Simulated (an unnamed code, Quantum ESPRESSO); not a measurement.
## Nd (Neodymium): heat capacity C_V against temperature, fitted and tested on a withheld row

This is not the structure that Nd takes at ambient pressure and room temperature; it is a model or a phase of other conditions.

System: Nd (Neodymium), 2 Nd in the cell, space group P6_3/mmc. Cell as run: a = 3.701, b = 3.701, c = 5.950 Å, angles 90.0, 90.0, 120.0°, 2 atoms.

Method: DFT PBE, scalar-relativistic, plane waves, PseudoDojo norm-conserving, 4f in core pseudopotentials (Quantum ESPRESSO 7.5). Settings shared by all rows: cutoff 44 Ry, 12×12×6 k-mesh, Marzari-Vanderbilt occupations, smearing width 0.02 Ry, 3×3×2 q-mesh, acoustic sum rule “crystal”, DOS mesh 14×14×8. The files freeze the 4f shell of Nd into the core, so its moment is left out. λ is 1.1 by Gaussian broadening on the dense mesh and 1.1 by the unnamed code's sums without a broadening; neither is converged in the meshes. QE PseudoDojo and the unnamed code, PseudoDojo differ by 0.8 cm⁻¹ in the root mean square and by 1.2 cm⁻¹ at most, 1.2 % of the highest mode compared (acoustic modes at Γ left out; ph.x's values are those before the sum rule). These are harmonic frequencies at zero temperature: anharmonic shifts and linewidths and thermal expansion are left out. Spin-orbit coupling is left out, which can matter for the heavy elements here. The 4f electrons are frozen in the core as for a trivalent ion, so their moments and any magnetic order are left out. The cutoff lies under the value recommended for these files.

Harmonic thermodynamic functions per atom, summed over the density of states scaled to three modes an atom; melting is ignored.

Computed values, one withheld:

```csv
temperature (K),heat capacity C_V (J/mol-atom/K)
0,0.00
50,18.02
100,22.87
200,24.40
300,?
400,24.80
500,24.86
600,24.88
700,24.90
800,24.91
900,24.92
1000,24.92
```

Fit the rows given and predict the heat capacity C_V at temperature = 300 K.

**Law.** At high temperature the harmonic heat capacity approaches 3R as C_V = 3R (1 − Θ²/20T² + b/T⁴), a parabola in 1/T², with Θ the second-moment Debye temperature. Only rows above 0.85 × 3R are used. In symbols, C_V = c0 + c1 w + c2 w², w = 10⁴/T², with heat capacity C_V in J/mol-atom/K.

**Fit.** Least squares on 9 rows gives c0 = 24.944, c1 = -2.2158 and c2 = 0.14182.

```csv
temperature (K),w,computed,fit,computed − fit
100,1,22.87,22.870,0.000
200,0.25,24.40,24.399,0.001
400,0.0625,24.80,24.806,-0.006
500,0.04,24.86,24.856,0.004
600,0.027778,24.88,24.883,-0.003
700,0.020408,24.90,24.899,0.001
800,0.015625,24.91,24.909,0.001
900,0.012346,24.92,24.917,0.003
1000,0.01,24.92,24.922,-0.002
```

The intercept, 24.94, stands against 3R = 24.94 J/(mol K). From the linear term, Θ = √(−20 × 10⁴ c1 / c0) = 133 K.

**Prediction.** At temperature = 300 K, w = 0.11111, so the law predicts 24.700 J/mol-atom/K. The computed value is 24.70 J/mol-atom/K, within one unit of its last digit of the prediction. The row lies between fitted rows, so this is an interpolation. The miss is of the size of the rounding of the printed values.

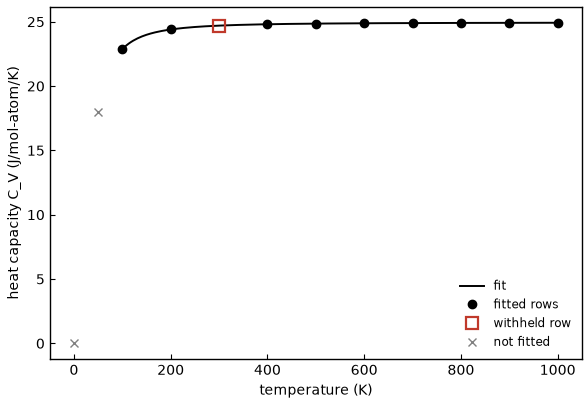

The rows, the fitted law and the withheld row.

Measured cost of this study's runs, whether or not they are used above (PBE, Nd, 2 atoms, k-mesh 12×12×6, cutoff 44 Ry, q-mesh 3×3×2), on shared hosts:

| program | run | hardware | wall time |
| --- | --- | --- | --- |
| Quantum ESPRESSO's ph.x | phonons by linear response | 8 MPI ranks of Intel Xeon at 2.70GHz | 31 min |
| Quantum ESPRESSO's matdyn.x | phonon density of states, Eliashberg function | 1 thread of Intel Xeon at 2.70GHz | 11 s |

Each time is that of one step. Some steps read the files of earlier runs, which need not all be listed here.

[Host names and launcher messages were left out of these logs when they were recorded.]

[Logs are printed without paths, hosts, clocks, repeated set-up lines and the standing remarks that a program may print on its own settings, such as how far it seeks lower states.]

[Hosts, paths, dates, database ids (printed as entryN), source tags and the programs' standing remarks are cut or masked in the printed files.]
